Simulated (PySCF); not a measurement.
# Single-point calculation, with input and output: SiNH5

- system: SiNH5, SMILES [SiH3]N
- method: B3LYP/6-31G*, RKS (PySCF 2.14.0)

The geometry comes from this level: PBE0-D4/def2-TZVP.

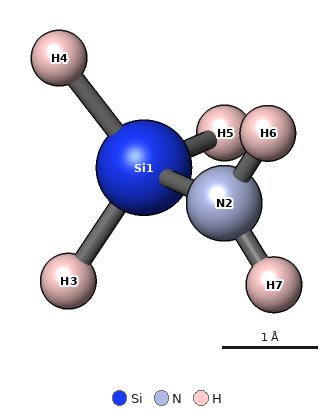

The structure (ball-and-stick view, seen at a tilt; atoms are numbered from 1 in the order of the input).

**Input (input.py)**
```python
from pyscf import gto, dft

mol = gto.Mole()
mol.atom = '''
Si      -0.413010      -0.292700      -0.422350
N        0.611760       0.348670       0.801280
H       -0.018320      -1.706330      -0.653330
H       -1.813170      -0.217090       0.068940
H       -0.367930       0.402730      -1.743970
H        0.391580       1.238230       1.219480
H        1.609100       0.226510       0.729930
'''
mol.spin = 0
mol.basis = '6-31g*'
mol.verbose = 4
mol.max_memory = 1860
mol.build()

mf = dft.RKS(mol, xc='b3lyp')
mf.grids.level = 5
mf.conv_tol = 1e-10
mf.kernel()
if not mf.converged:
    mf = mf.newton().run(mf.mo_coeff, mf.mo_occ)

etot = mf.e_tot
print('E(%s) = %.9f' % ('B3LYP', etot))
```

Launched with:
```bash
OMP_NUM_THREADS=1 python input.py
```

**What the program printed**
```
[file] SyntaxWarning: invalid escape sequence '\W'
  S = {(paw_set(r)[0], bool(re.search(r"spin_orbit\W+true|paw_fr", str((r.get("files") or {}).get("input") or "")) or re.search("(?i)spin.orbit\W+(value\W+)?(true|yes)|value\W+spin-orbit", json.dumps(r.get("inputs"), default=str)))) for r in records}

PySCF version 2.14.0

[INPUT] num. atoms = 7
[INPUT] num. electrons = 26
[INPUT] charge = 0
[INPUT] spin (= nelec alpha-beta = 2S) = 0
[INPUT] symmetry False subgroup None
[INPUT] Mole.unit = angstrom
[INPUT] Symbol           X                Y                Z      unit          X                Y                Z       unit  Magmom
[INPUT]  1 Si    -0.413010000000  -0.292700000000  -0.422350000000 AA   -0.780475786707  -0.553122836660  -0.798125828710 Bohr   0.0
[INPUT]  2 N      0.611760000000   0.348670000000   0.801280000000 AA    1.156058853964   0.658890807852   1.514199749091 Bohr   0.0
[INPUT]  3 H     -0.018320000000  -1.706330000000  -0.653330000000 AA   -0.034619782602  -3.224496378129  -1.234614768962 Bohr   0.0
[INPUT]  4 H     -1.813170000000  -0.217090000000   0.068940000000 AA   -3.426394717278  -0.410240644382   0.130277719028 Bohr   0.0
[INPUT]  5 H     -0.367930000000   0.402730000000  -1.743970000000 AA   -0.695286933011   0.761049402146  -3.295625669458 Bohr   0.0
[INPUT]  6 H      0.391580000000   1.238230000000   1.219480000000 AA    0.739978955857   2.339915579220   2.304483214385 Bohr   0.0
[INPUT]  7 H      1.609100000000   0.226510000000   0.729930000000 AA    3.040758307038   0.428041864475   1.379367790104 Bohr   0.0

nuclear repulsion = 64.8398447894219
number of shells = 24
number of NR pGTOs = 98
number of NR cGTOs = 42
basis = 6-31g*
ecp = {}

******** <class 'pyscf.dft.rks.RKS'> ********
method = RKS
initial guess = minao
damping factor = 0
level_shift factor = 0
DIIS = <class 'pyscf.scf.diis.CDIIS'>
diis_start_cycle = 1
diis_space = 8
diis_damp = 0
SCF conv_tol = 1e-10
SCF conv_tol_grad = None
SCF max_cycles = 50
direct_scf = True
direct_scf_tol = 1e-13
XC library pyscf.dft.libxc version 7.0.0
    S. Lehtola, C. Steigemann, M. J.T. Oliveira, and M. A.L. Marques.,  SoftwareX 7, 1–5 (2018)
XC functionals = b3lyp
    P. J. Stephens, F. J. Devlin, C. F. Chabalowski, and M. J. Frisch.,  J. Phys. Chem. 98, 11623 (1994)
radial grids:
    Treutler-Ahlrichs [JCP 102, 346 (1995); DOI:10.1063/1.469408] (M4) radial grids

becke partition: Becke, JCP 88, 2547 (1988); DOI:10.1063/1.454033
pruning grids: <function nwchem_prune>
grids dens level: 5
symmetrized grids: False
atomic radii adjust function: <function treutler_atomic_radii_adjust>
small_rho_cutoff = 0
Set gradient conv threshold to 1e-05
Initial guess from minao.
tot grids = 203368
init E= -347.150689426926
  HOMO = -0.308446803150974  LUMO = -0.0198104333853686  gap/eV = 7.85420
cycle= 1 E= -347.218294323066  delta_E= -0.0676  |g|= 0.431  |ddm|=  2.1
  HOMO = -0.159205621525854  LUMO = 0.0445278965192988  gap/eV = 5.54387
cycle= 2 E= -347.169198470594  delta_E= 0.0491  |g|= 0.629  |ddm|= 0.843
  HOMO = -0.254817489035883  LUMO = 0.0257422076006839  gap/eV = 7.63442
cycle= 3 E= -347.258342994193  delta_E= -0.0891  |g|= 0.0328  |ddm|= 0.558
  HOMO = -0.250577544819867  LUMO = 0.0263247999093674  gap/eV = 7.53490
cycle= 4 E= -347.258659824558  delta_E= -0.000317  |g|= 0.0039  |ddm|= 0.044
  HOMO = -0.250631460637942  LUMO = 0.0266094035055024  gap/eV = 7.54411
cycle= 5 E= -347.258663953817  delta_E= -4.13e-06  |g|= 0.00088  |ddm|= 0.00518
  HOMO = -0.250775870150193  LUMO = 0.0265242223318674  gap/eV = 7.54572
cycle= 6 E= -347.258664199555  delta_E= -2.46e-07  |g|= 0.000126  |ddm|= 0.00133
  HOMO = -0.250768897492506  LUMO = 0.0265410502188486  gap/eV = 7.54599
cycle= 7 E= -347.258664205322  delta_E= -5.77e-09  |g|= 2.32e-05  |ddm|= 0.000221
  HOMO = -0.250769209932953  LUMO = 0.0265382236508649  gap/eV = 7.54592
cycle= 8 E= -347.258664205498  delta_E= -1.76e-10  |g|= 2.85e-06  |ddm|= 3.44e-05
  HOMO = -0.25076909879049  LUMO = 0.0265381903234312  gap/eV = 7.54592
cycle= 9 E= -347.258664205501  delta_E= -3.18e-12  |g|= 5.11e-07  |ddm|= 5.24e-06
  HOMO = -0.250768995333393  LUMO = 0.026538241117847  gap/eV = 7.54591
```

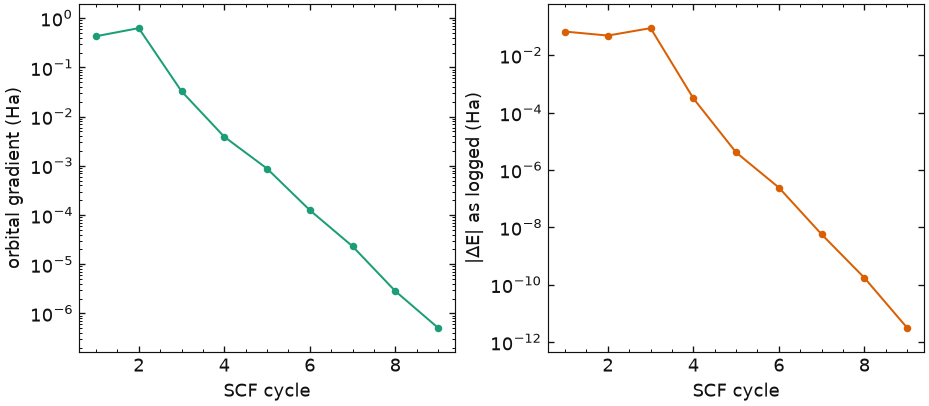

Convergence of the self-consistent field: orbital gradient and size of the energy change against the SCF cycle. The residual falls almost steadily, with no more than small rises.

```
Extra cycle  E= -347.258664205501  delta_E=    0  |g|= 5.02e-07  |ddm|= 1.15e-06
converged SCF energy = -347.258664205501
E(B3LYP) = -347.258664206
```

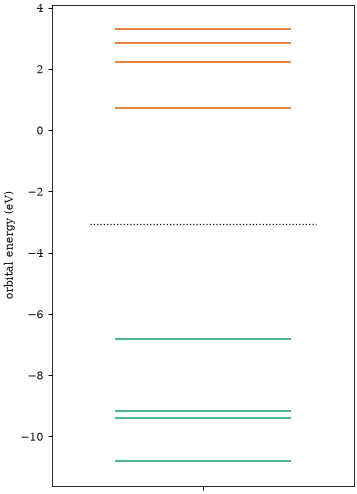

Orbital energies near the frontier; the dotted line parts filled from empty levels, and levels within 0.02 eV of each other stand side by side. Highest filled −6.82 eV, lowest empty 0.72 eV, 7.54 eV apart.

**Key numbers**

| quantity | value |
| --- | --- |
| outcome | converged |
| total energy | −347.258664 hartree |
| basis functions | 42 |
| HOMO | −6.82 eV |
| LUMO | 0.72 eV |
| dipole moment | 1.44 D |
| hardware | 1 thread of Arm Neoverse V1, 24 GiB of memory available, shared host |
| wall time | 6 s |
| peak memory | 0.26 GiB |
